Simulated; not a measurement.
**Run report: Hf$_{3}$N$_{2}$, geometry relaxation (part 1 of 2)**

- system: Hf$_{3}$N$_{2}$ (5 atoms in the cell)
- method: DFT PBE, scalar-relativistic, plane waves, PAW, no spin polarisation

The structure derives from a Materials Project entry. It belongs to a series of runs on one base structure; here: relaxed kmesh: [12, 12, 12] Gamma-centred.

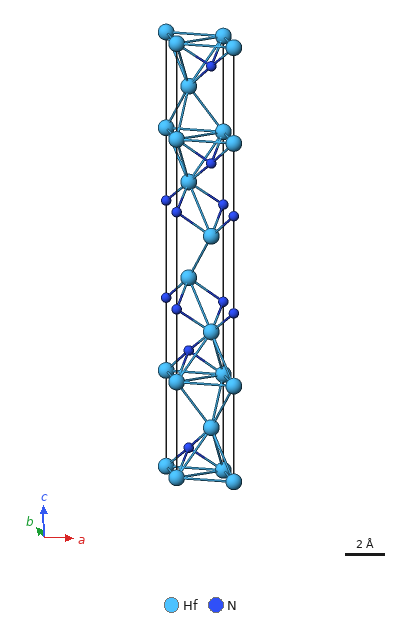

*The input geometry (ball-and-stick view of the cell 3 times as large as that of the calculation, set on its symmetry axes, seen at an oblique angle).*

## Summary

| quantity | value |
| --- | --- |
| outcome | converged |
| space group (tolerance 0.01 Å) | R-3m (166) |
| electrons treated | 88 |
| free energy | −47939.1487 eV |
| Fermi energy | 21.492 eV |
| gap on the k-point mesh | none (metallic) |
| pressure | 0.00 GPa |
| final volume | 70.24 Å³ |
| largest force (length of the vector) at the end | under 0.001 eV/Å |
| final cell | a = 8.015 Å, b = 8.015 Å, c = 8.015 Å, α = 23.22°, β = 23.22°, γ = 23.22° |
| hardware | 1 thread of Arm Neoverse V2, 24 GiB of memory available, shared host |
| wall time | 5.2 min |
| peak memory | 0.73 GiB |

Spin–orbit coupling is left out, which matters for Hf.

## Input
```yaml
crystal:
  lattice:
    - [1.5994260774, 0.9234290764, 7.7548432223]
    - [-1.5994260774, 0.9234290764, 7.7548432223]
    - [0.0, -1.8468581527, 7.7548432223]
  atoms:
    - { symbol: Hf, position: [0.77941866, 0.77941866, 0.77941866] }
    - { symbol: Hf, position: [0.22058134, 0.22058134, 0.22058134] }
    - { symbol: Hf, position: [0.0, 0.0, 0.0] }
    - { symbol: "N", position: [0.61191553, 0.61191553, 0.61191553] }
    - { symbol: "N", position: [0.38808447, 0.38808447, 0.38808447] }
basis:
  ecutwfc: 420
kpoints:
  mp_grid: { grid: [12, 12, 12] }
hamiltonian:
  xc: pbe
scf:
  occupations: { method: gaussian, width: 0.1 }
output:
  forces: true
  stress: true
  eigenvalues: true
relax:
  adjacent_minimum: "off"
  f_tol: 0.01
  max_steps: 60
  cell: { stress_tol: 0.05 }
```

Run as:
```bash
dft run input.yaml --threads 1 --pin off --max-ram 2560MiB --backend cpu --events-out ev --progress --plain --runs-dir out
```

## Log
```
basis.fft_grid_basis auto: the FFT boxes are laid along the combinations [[1, 0, -1], [0, 1, -1], [0, 0, 1]] of the cell's own vectors, 3.199, 3.199 and 7.972 Å long. The dense box has 24×24×54 points. Along the cell's own vectors, as sized, it would have 54×54×54, 5.06 times as many. Of the 12 symmetry operations that the crystal satisfies within crystal.symmetry.tolerance (time reversal apart; of a slab, those that keep its plane) the dense box along the cell's own vectors carries 12, and the one as laid loses 8 of those. basis.fft_grid_basis: typed keeps the cell's own vectors: state it where this run's energies or levels are differenced outside the engine with another run's, or held beside a run that keeps those vectors.
Engine: dft, aarch64-unknown-linux-gnu
Pseudopotentials: kind: paw
Pseudopotential: Hf, paw, valence charge 26, recommended cutoff 420 eV (normal), Hf.paw
Pseudopotential: N, paw, valence charge 5, recommended cutoff 420 eV (normal), N.paw
Functional definition: PBE
  parameter kappa = 0.804
  parameter beta = 0.06672455060314922
  exchange = pbe_x(kappa = kappa, mu = beta*pi^2/3)
  correlation = pbe_c(beta = beta)
Crystal: 5 atoms, lattice volume = 68.721 Å³
Basis set: ecut = 420 eV, 1351 PW (Γ), FFT grids on a1−a3, a2−a3, a3, exchange–correlation on 48×48×108 points (8 copies of the dense FFT grid, shifted against one another)
Bands: 53, of which v1, the nominal top of the filled ones, is band 44 counted from 1 (43 counted from 0)
Symmetry: 12 space group operations
Space group: R-3m (ITA 166), of the structure as read, at distance tolerance 4.1e-5 Å
k-points: 189 of 1728
Non-local potential: Hf, projectors of the file, l = 0: 3, l = 1: 2, l = 2: 2, l = 3: 3
Non-local potential: N, projectors of the file, l = 0: 2, l = 1: 2, l = 2: 1
PAW form: soft (Blöchl's): semilocal exchange-correlation on the pseudo side does not see the compensation charge
PAW one-centre angular grid: Hf, 590 points (default); XC on 64 Gauss nodes
PAW one-centre angular grid: N, 110 points (default); XC on 64 Gauss nodes
Initial density: superposition of atomic densities (neutral atoms: chi_scale 0, normalization atom), corrected by the library's trained network
Initial wavefunctions: pseudopotential atomic-orbital guess
Functional: x = pbe(κ = 0.804, μ = 0.2195149727645171), c = pbe(β = 0.06672455060314922)
SCF iter   1: F=—  HF=-47939.164675 eV  |F-HF|=—  |Δ(HF+E_count)|=         —  Δρ=9.06e-3  dr2=3.24e-1  ethr=1.77e-3  ⟨swp⟩=4.6  Hψ=29130  notcnv=0  defer=55
preconditioner: auto → Kerker (q_TF=auto, 2.843 Å⁻¹)  [metal: Δε(μ)=0.021 eV  Ē_g=17.902 eV  σ=0.100 eV  W_gap=0.12  n_scr=30 (ndim 8)  ℏωp=40.6 eV  f_vac=0.000  D(μ)=1.15/eV (n_scr^D=4)]
SCF iter   2: F=—  HF=-47939.141651 eV  |F-HF|=—  |Δ(HF+E_count)|=   2.30e-2  Δρ=5.30e-3  dr2=1.44e-1  ethr=3.69e-4  ⟨swp⟩=1.0  Hψ=11537  notcnv=0  defer=119
SCF iter   3: F=—  HF=-47939.128781 eV  |F-HF|=—  |Δ(HF+E_count)|=   1.29e-2  Δρ=2.50e-3  dr2=1.14e-2  ethr=1.63e-4  ⟨swp⟩=2.7  Hψ=15578  notcnv=0  defer=119
SCF iter   4: F=—  HF=-47939.123873 eV  |F-HF|=—  |Δ(HF+E_count)|=   4.91e-3  Δρ=1.06e-3  dr2=1.17e-3  ethr=1.29e-5  ⟨swp⟩=2.3  Hψ=16520  notcnv=0  defer=119
SCF iter   5: F=—  HF=-47939.123666 eV  |F-HF|=—  |Δ(HF+E_count)|=   2.07e-4  Δρ=4.89e-4  dr2=3.88e-4  ethr=1.33e-6  ⟨swp⟩=2.0  Hψ=15073  notcnv=0  defer=119
SCF iter   6: F=—  HF=-47939.123534 eV  |F-HF|=—  |Δ(HF+E_count)|=   1.32e-4  Δρ=1.20e-4  dr2=1.75e-5  ethr=4.41e-7  ⟨swp⟩=2.0  Hψ=15144  notcnv=0  defer=119
SCF iter   7: F=—  HF=-47939.123560 eV  |F-HF|=—  |Δ(HF+E_count)|=   2.66e-5  Δρ=9.86e-5  dr2=7.97e-6  ethr=1.99e-8  ⟨swp⟩=2.1  Hψ=18516  notcnv=0  defer=652
SCF iter   8: F=—  HF=-47939.123557 eV  |F-HF|=—  |Δ(HF+E_count)|=   3.06e-6  Δρ=5.71e-5  dr2=1.82e-6  ethr=9.05e-9  ⟨swp⟩=2.0  Hψ=17495  notcnv=0  defer=652
SCF iter   9: F=—  HF=-47939.123556 eV  |F-HF|=—  |Δ(HF+E_count)|=   1.00e-6  Δρ=1.23e-5  dr2=1.80e-7  ethr=2.06e-9  ⟨swp⟩=2.0  Hψ=17490  notcnv=0  defer=652
SCF iter  10: F=-47939.123556 eV  HF=-47939.123556 eV  |F-HF|=2.17e-8  |Δ(HF+E_count)|=   2.37e-8  Δρ=4.89e-6  dr2=2.21e-8  ethr=1.14e-10  ⟨swp⟩=10.5  Hψ=47435  notcnv=0
SCF 1 converged in 10 iterations: F = -47939.123556 eV  dr2 = 2.21e-8
  greatest PAW one-centre occupation: 0.998 electrons in one spin orbital (limit 2), on the Hf atom at site 1 (counted from 0), in its partial waves of l = 0
relax step   1: F+E_penalty+E_count = -47939.12355613 eV  Δ(F+E_penalty+E_count) = +0.000e0 eV  max|allowed force component| = 1.823e-1 eV/Å  Δτ_max = 0.0000 Å  P = +4.982 GPa  Ω = 68.721 Å³  (10 SCF iters, dr2 threshold 1.00e-7 eV, accepted)
Crystal: 5 atoms, lattice volume = 73.755 Å³
Basis set: ecut = 420 eV, 1473 PW (Γ), FFT grids on a1−a3, a2−a3, a3, exchange–correlation on 48×48×108 points (8 copies of the dense FFT grid, shifted against one another)
Initial density: handed on by an earlier stage of this run
Initial wavefunctions: those handed on with the density
iter 1 solved again at ethr=2.74e-3 eV; its pass at ethr=3.10e-3 eV (dr2=2.41e0 eV) is discarded
SCF iter   1: F=—  HF=-47939.168324 eV  |F-HF|=—  |Δ(HF+E_count)|=         —  Δρ=2.06e-2  dr2=2.43e0  ethr=2.74e-3  ⟨swp⟩=1.1  Hψ=47378  notcnv=0
preconditioner: auto → Kerker (q_TF=auto, 2.810 Å⁻¹)  [metal: Δε(μ)=0.007 eV  Ē_g=17.856 eV  σ=0.100 eV  W_gap=0.04  n_scr=30 (ndim 8)  ℏωp=39.2 eV  f_vac=0.000  D(μ)=2.23/eV (n_scr^D=16)]
SCF iter   2: F=—  HF=-47939.022124 eV  |F-HF|=—  |Δ(HF+E_count)|=   1.46e-1  Δρ=1.13e-2  dr2=8.10e-1  ethr=2.74e-3  ⟨swp⟩=2.1  Hψ=11431  notcnv=0
SCF iter   3: F=—  HF=-47938.966444 eV  |F-HF|=—  |Δ(HF+E_count)|=   5.57e-2  Δρ=4.39e-3  dr2=8.44e-2  ethr=9.21e-4  ⟨swp⟩=2.2  Hψ=18250  notcnv=0  defer=546
SCF iter   4: F=—  HF=-47938.930859 eV  |F-HF|=—  |Δ(HF+E_count)|=   3.56e-2  Δρ=2.35e-3  dr2=1.75e-2  ethr=9.59e-5  ⟨swp⟩=2.1  Hψ=15264  notcnv=0  defer=547
SCF iter   5: F=—  HF=-47938.928590 eV  |F-HF|=—  |Δ(HF+E_count)|=   2.27e-3  Δρ=1.39e-3  dr2=4.10e-3  ethr=1.98e-5  ⟨swp⟩=2.0  Hψ=18567  notcnv=0  defer=547
SCF iter   6: F=—  HF=-47938.927750 eV  |F-HF|=—  |Δ(HF+E_count)|=   8.39e-4  Δρ=4.89e-4  dr2=3.00e-4  ethr=4.66e-6  ⟨swp⟩=2.0  Hψ=17431  notcnv=0  defer=547
SCF iter   7: F=—  HF=-47938.927463 eV  |F-HF|=—  |Δ(HF+E_count)|=   2.88e-4  Δρ=2.35e-4  dr2=5.49e-5  ethr=3.41e-7  ⟨swp⟩=2.0  Hψ=18130  notcnv=0  defer=593
SCF iter   8: F=—  HF=-47938.927485 eV  |F-HF|=—  |Δ(HF+E_count)|=   2.18e-5  Δρ=9.80e-5  dr2=1.74e-5  ethr=6.24e-8  ⟨swp⟩=2.0  Hψ=17165  notcnv=0  defer=601
SCF iter   9: F=—  HF=-47938.927479 eV  |F-HF|=—  |Δ(HF+E_count)|=   5.11e-6  Δρ=5.02e-5  dr2=1.90e-6  ethr=1.97e-8  ⟨swp⟩=2.0  Hψ=15443  notcnv=0  defer=601
SCF iter  10: F=-47938.927479 eV  HF=-47938.927479 eV  |F-HF|=3.05e-7  |Δ(HF+E_count)|=   8.38e-8  Δρ=1.67e-5  dr2=3.39e-7  ethr=5.68e-10  ⟨swp⟩=11.2  Hψ=48839  notcnv=0
the search or the solves at the SCF's close seem to have found levels that the self-consistency loop had missed (the run counts 1). By its estimate they hold under 1e-12 electrons; where the run keeps them, the occupations were computed again with them
SCF 2 converged in 10 iterations: F = -47938.927479 eV  dr2 = 3.39e-7
relax step   2: F+E_penalty+E_count = -47938.92747907 eV  Δ(F+E_penalty+E_count) = +1.961e-1 eV  max|allowed force component| = 9.498e-1 eV/Å  Δτ_max = 0.0992 Å  P = -7.042 GPa  Ω = 73.755 Å³  energy of the carried Pulay correction = -1.034e-2 eV  (10 SCF iters, dr2 threshold 5.00e-7 eV, rejected (line search))
Crystal: 5 atoms, lattice volume = 70.284 Å³
Basis set: ecut = 420 eV, 1413 PW (Γ), FFT grids on a1−a3, a2−a3, a3, exchange–correlation on 48×48×108 points (8 copies of the dense FFT grid, shifted against one another)
iter 1 solved again at ethr=1.12e-3 eV; its pass at ethr=3.10e-3 eV (dr2=9.83e-1 eV) is discarded
SCF iter   1: F=—  HF=-47939.272458 eV  |F-HF|=—  |Δ(HF+E_count)|=         —  Δρ=1.58e-2  dr2=9.87e-1  ethr=1.12e-3  ⟨swp⟩=1.5  Hψ=45585  notcnv=0
preconditioner: auto → Kerker (q_TF=auto, 2.832 Å⁻¹)  [metal: Δε(μ)=0.019 eV  Ē_g=17.825 eV  σ=0.100 eV  W_gap=0.11  n_scr=30 (ndim 8)  ℏωp=40.1 eV  f_vac=0.000  D(μ)=1.19/eV (n_scr^D=4)]
SCF iter   2: F=—  HF=-47939.204045 eV  |F-HF|=—  |Δ(HF+E_count)|=   6.84e-2  Δρ=9.34e-3  dr2=4.51e-1  ethr=1.12e-3  ⟨swp⟩=2.1  Hψ=11606  notcnv=0
SCF iter   3: F=—  HF=-47939.153488 eV  |F-HF|=—  |Δ(HF+E_count)|=   5.06e-2  Δρ=2.53e-3  dr2=1.73e-2  ethr=5.12e-4  ⟨swp⟩=2.5  Hψ=17822  notcnv=0  defer=76
SCF iter   4: F=—  HF=-47939.145461 eV  |F-HF|=—  |Δ(HF+E_count)|=   8.03e-3  Δρ=2.03e-3  dr2=3.66e-3  ethr=1.96e-5  ⟨swp⟩=2.0  Hψ=18194  notcnv=0  defer=81
SCF iter   5: F=—  HF=-47939.144680 eV  |F-HF|=—  |Δ(HF+E_count)|=   7.81e-4  Δρ=8.42e-4  dr2=8.40e-4  ethr=4.16e-6  ⟨swp⟩=2.0  Hψ=15360  notcnv=0  defer=81
SCF iter   6: F=—  HF=-47939.144415 eV  |F-HF|=—  |Δ(HF+E_count)|=   2.65e-4  Δρ=2.77e-4  dr2=9.46e-5  ethr=9.55e-7  ⟨swp⟩=2.0  Hψ=15405  notcnv=0  defer=81
SCF iter   7: F=—  HF=-47939.144450 eV  |F-HF|=—  |Δ(HF+E_count)|=   3.51e-5  Δρ=1.27e-4  dr2=9.78e-6  ethr=1.07e-7  ⟨swp⟩=2.0  Hψ=17693  notcnv=0  defer=81
SCF iter   8: F=—  HF=-47939.144451 eV  |F-HF|=—  |Δ(HF+E_count)|=   6.96e-7  Δρ=4.28e-5  dr2=1.85e-6  ethr=1.11e-8  ⟨swp⟩=2.0  Hψ=16295  notcnv=0  defer=81
SCF iter   9: F=—  HF=-47939.144448 eV  |F-HF|=—  |Δ(HF+E_count)|=   3.28e-6  Δρ=2.39e-5  dr2=7.87e-7  ethr=2.10e-9  ⟨swp⟩=2.5  Hψ=17866  notcnv=0  defer=81
SCF iter  10: F=—  HF=-47939.144448 eV  |F-HF|=—  |Δ(HF+E_count)|=   8.51e-8  Δρ=1.11e-5  dr2=7.90e-8  ethr=8.94e-10  ⟨swp⟩=2.0  Hψ=17675  notcnv=0  defer=81
SCF iter  11: F=—  HF=-47939.144448 eV  |F-HF|=—  |Δ(HF+E_count)|=   5.39e-9  Δρ=4.36e-6  dr2=1.91e-8  ethr=8.98e-11  ⟨swp⟩=2.0  Hψ=17676  notcnv=0  defer=81
SCF iter  12: F=—  HF=-47939.144448 eV  |F-HF|=—  |Δ(HF+E_count)|=   1.33e-9  Δρ=1.64e-6  dr2=1.79e-9  ethr=2.17e-11  ⟨swp⟩=2.0  Hψ=17683  notcnv=0  defer=81
SCF iter  13: F=—  HF=-47939.144448 eV  |F-HF|=—  |Δ(HF+E_count)|=   1.55e-9  Δρ=5.78e-7  dr2=2.09e-10  ethr=2.03e-12  ⟨swp⟩=2.6  Hψ=17276  notcnv=0  defer=81
SCF iter  14: F=—  HF=-47939.144448 eV  |F-HF|=—  |Δ(HF+E_count)|=  7.28e-12  Δρ=2.99e-7  dr2=8.45e-11  ethr=1.00e-12  ⟨swp⟩=10.2  Hψ=48553  notcnv=0
SCF iter  15: F=-47939.144448 eV  HF=-47939.144448 eV  |F-HF|=2.91e-11  |Δ(HF+E_count)|=  2.18e-11  Δρ=8.60e-8  dr2=7.97e-12  ethr=1.00e-12  ⟨swp⟩=4.9  Hψ=36403  notcnv=0
SCF 3 converged in 15 iterations: F = -47939.144448 eV  dr2 = 7.97e-12
relax step   3: F+E_penalty+E_count = -47939.14444778 eV  Δ(F+E_penalty+E_count) = -2.089e-2 eV  max|allowed force component| = 7.347e-2 eV/Å  Δτ_max = 0.0080 Å  P = -0.051 GPa  Ω = 70.284 Å³  energy of the carried Pulay correction = -3.288e-3 eV  (15 SCF iters, accepted)
Crystal: 5 atoms, lattice volume = 70.227 Å³
Basis set: ecut = 420 eV, 1401 PW (Γ), FFT grids on a1−a3, a2−a3, a3, exchange–correlation on 48×48×108 points (8 copies of the dense FFT grid, shifted against one another)
iter 1 solved again at ethr=2.44e-6 eV; its pass at ethr=3.10e-3 eV (dr2=2.15e-3 eV) is discarded
SCF iter   1: F=—  HF=-47939.145469 eV  |F-HF|=—  |Δ(HF+E_count)|=         —  Δρ=9.06e-4  dr2=2.09e-3  ethr=2.44e-6  ⟨swp⟩=1.3  Hψ=33565  notcnv=0
preconditioner: auto → Kerker (q_TF=auto, 2.833 Å⁻¹)  [metal: Δε(μ)=0.008 eV  Ē_g=17.857 eV  σ=0.100 eV  W_gap=0.05  n_scr=30 (ndim 8)  ℏωp=40.1 eV  f_vac=0.000  D(μ)=1.33/eV (n_scr^D=4)]
SCF iter   2: F=—  HF=-47939.145313 eV  |F-HF|=—  |Δ(HF+E_count)|=   1.56e-4  Δρ=4.82e-4  dr2=8.19e-4  ethr=2.37e-6  ⟨swp⟩=1.0  Hψ=10018  notcnv=0
SCF iter   3: F=—  HF=-47939.145245 eV  |F-HF|=—  |Δ(HF+E_count)|=   6.74e-5  Δρ=2.11e-4  dr2=1.14e-4  ethr=9.31e-7  ⟨swp⟩=2.0  Hψ=14359  notcnv=0
SCF iter   4: F=—  HF=-47939.145223 eV  |F-HF|=—  |Δ(HF+E_count)|=   2.21e-5  Δρ=8.68e-5  dr2=1.23e-5  ethr=1.29e-7  ⟨swp⟩=2.0  Hψ=14369  notcnv=0
SCF iter   5: F=—  HF=-47939.145222 eV  |F-HF|=—  |Δ(HF+E_count)|=   1.45e-6  Δρ=5.02e-5  dr2=2.15e-6  ethr=1.40e-8  ⟨swp⟩=2.0  Hψ=18335  notcnv=0
SCF iter   6: F=—  HF=-47939.145221 eV  |F-HF|=—  |Δ(HF+E_count)|=   4.68e-7  Δρ=1.81e-5  dr2=3.82e-7  ethr=2.45e-9  ⟨swp⟩=2.0  Hψ=18288  notcnv=0
SCF iter   7: F=-47939.145221 eV  HF=-47939.145221 eV  |F-HF|=3.86e-8  |Δ(HF+E_count)|=   2.66e-7  Δρ=7.53e-6  dr2=4.22e-8  ethr=3.83e-10  ⟨swp⟩=6.1  Hψ=39482  notcnv=0
the search or the solves at the SCF's close seem to have found levels that the self-consistency loop had missed (the run counts 1). By its estimate they hold under 1e-12 electrons; where the run keeps them, the occupations were computed again with them
SCF 4 converged in 7 iterations: F = -47939.145221 eV  dr2 = 4.22e-8
relax step   4: F+E_penalty+E_count = -47939.14522087 eV  Δ(F+E_penalty+E_count) = -7.731e-4 eV  max|allowed force component| = 1.030e-2 eV/Å  Δτ_max = 0.0056 Å  P = -0.016 GPa  Ω = 70.227 Å³  energy of the carried Pulay correction = -3.169e-3 eV  (7 SCF iters, dr2 threshold 3.37e-7 eV, accepted)
Crystal: 5 atoms, lattice volume = 70.223 Å³
iter 1 solved again at ethr=3.58e-8 eV; its pass at ethr=3.10e-3 eV (dr2=3.15e-5 eV) is discarded
SCF iter   1: F=—  HF=-47939.145220 eV  |F-HF|=—  |Δ(HF+E_count)|=         —  Δρ=7.37e-5  dr2=3.14e-5  ethr=3.58e-8  ⟨swp⟩=1.1  Hψ=33479  notcnv=0
preconditioner: auto → Kerker (q_TF=auto, 2.833 Å⁻¹)  [metal: Δε(μ)=0.005 eV  Ē_g=17.857 eV  σ=0.100 eV  W_gap=0.03  n_scr=30 (ndim 8)  ℏωp=40.1 eV  f_vac=0.000  D(μ)=1.34/eV (n_scr^D=4)]
SCF iter   2: F=—  HF=-47939.145250 eV  |F-HF|=—  |Δ(HF+E_count)|=   3.08e-5  Δρ=4.44e-5  dr2=1.26e-5  ethr=3.56e-8  ⟨swp⟩=1.0  Hψ=10017  notcnv=0
SCF iter   3: F=—  HF=-47939.145245 eV  |F-HF|=—  |Δ(HF+E_count)|=   5.10e-6  Δρ=1.71e-5  dr2=9.86e-7  ethr=1.43e-8  ⟨swp⟩=2.0  Hψ=15006  notcnv=0
SCF iter   4: F=—  HF=-47939.145245 eV  |F-HF|=—  |Δ(HF+E_count)|=   5.14e-7  Δρ=1.03e-5  dr2=1.26e-7  ethr=1.12e-9  ⟨swp⟩=2.0  Hψ=17689  notcnv=0
SCF iter   5: F=-47939.145245 eV  HF=-47939.145245 eV  |F-HF|=1.37e-8  |Δ(HF+E_count)|=   3.45e-8  Δρ=3.79e-6  dr2=1.12e-8  ethr=1.45e-11  ⟨swp⟩=3.1  Hψ=45709  notcnv=0
SCF 5 converged in 5 iterations: F = -47939.145245 eV  dr2 = 1.12e-8
relax step   5: F+E_penalty+E_count = -47939.14524481 eV  Δ(F+E_penalty+E_count) = -2.394e-5 eV  max|allowed force component| = 4.448e-3 eV/Å  Δτ_max = 0.0004 Å  P = -0.003 GPa  Ω = 70.223 Å³  energy of the carried Pulay correction = -3.161e-3 eV  (5 SCF iters, dr2 threshold 1.28e-8 eV, accepted)
Initial wavefunctions: pseudopotential atomic-orbital guess (no wavefunctions were taken with the density)
iter 1 solved again at ethr=3.59e-8 eV; its pass at ethr=3.10e-3 eV (dr2=3.16e-5 eV) is discarded
```
